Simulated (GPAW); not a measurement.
Consider CdSe (F-43m).

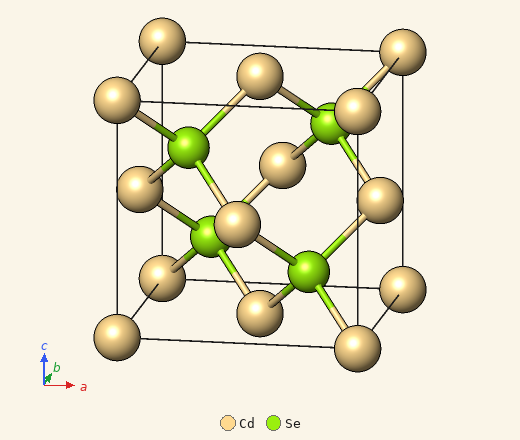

The structure (cadmium orange, selenium green). Bonds to atoms that aren't drawn are left out. Some periodic images of atoms are drawn too.

```
Cd Se
1.0
     0.00000    3.07027    3.07027
     3.07027    0.00000    3.07027
     3.07027    3.07027    0.00000
Cd Se
1 1
Direct
  0.00000 0.00000 0.00000
  0.25000 0.25000 0.25000
```

Absorber: atom 2, with 4 Cd at 2.66 Å (tetrahedral, site symmetry -43m). Method: GPAW, PBE, full core hole (charged cell), 8-atom cell with 6.1 Å between holes, 3×3×3 k points, dipole transitions, Gaussian full width 2.33 eV up to 4 eV, rising linearly to 3.5 eV at 25 eV.

Q: Predict the near-edge structure at the Se K edge.

Main maxima up to 30 eV above the zero (height): 3.6 eV (1.47), 6.8 eV (1.55), 14.8 eV (1.23), 23.2 eV (1.21) and 29.8 eV (1.32). A K edge sees empty p states on the absorber. 

The Se K spectrum (energy from the lowest empty level; intensity scaled to a mean of 1 over the first 20 eV):

```
E (eV)  intensity
  -2.0       0.00
  -0.5       0.02
   1.0       0.32
   2.5       1.15
   4.0       1.46
   5.5       1.40
   7.0       1.53
   8.5       1.06
  10.0       0.65
  11.5       0.58
  13.0       0.92
  14.5       1.22
  16.0       1.06
  17.5       0.87
  19.0       0.90
  20.5       0.89
  22.0       1.09
  23.5       1.19
  25.0       0.98
  26.5       0.91
  28.0       1.08
  29.5       1.30
  31.0       1.20
```

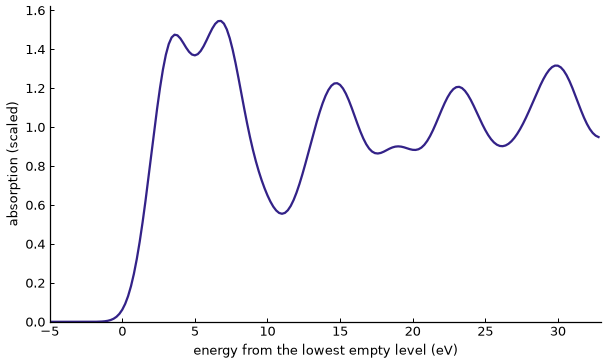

The Se K edge.

The script folds with a Gaussian, whereas the core hole's own line is a Lorentzian, so the onset is too steep and the first peak too high. The holes are only 6.1 Å apart, so the shape is probably not converged with cell size; no larger cell was run here. The mesh is coarse (0.34 Å⁻¹ between points), so small maxima may be mesh ripples. Lifetime broadening is put in by hand, and intensities beyond about 20 eV depend on it and on the partial waves. The structure is a computed Materials Project entry and may be a hypothetical form.

What the underlying runs cost (GPAW, PBE, CdSe, cutoff 430 eV), all on 2 MPI ranks of Arm Neoverse V1, shared host:

| run | atoms | k-mesh | spectrum's k-mesh | empty bands | core hole | wall time |
| --- | --- | --- | --- | --- | --- | --- |
| SCF | 2 | 7×7×7 | – | – | – | 7.2 s |
| core-level spectrum | 8 | 3×3×3 | 3×3×3 | 140 | FCH | 92 s |

[Banner, clock and machine lines of the logs are left out without a mark of their own.]

[Logs are printed without paths, hosts, clocks, repeated set-up lines and the standing remarks that a program may print on its own settings, such as how far it seeks lower states.]

[Hosts, paths, dates, database ids (printed as entryN), source tags and the programs' standing remarks are cut or masked in the printed files.]

[Lists of maxima count a maximum above −3 eV only where it reaches 4 % of the highest in the window and stands out from its surroundings by 2 % of it (1.5 % where it reaches 55 %); shoulders and weaker maxima are passed over, and of the rest the first, up to two pre-edge ones and the few strongest are named.]
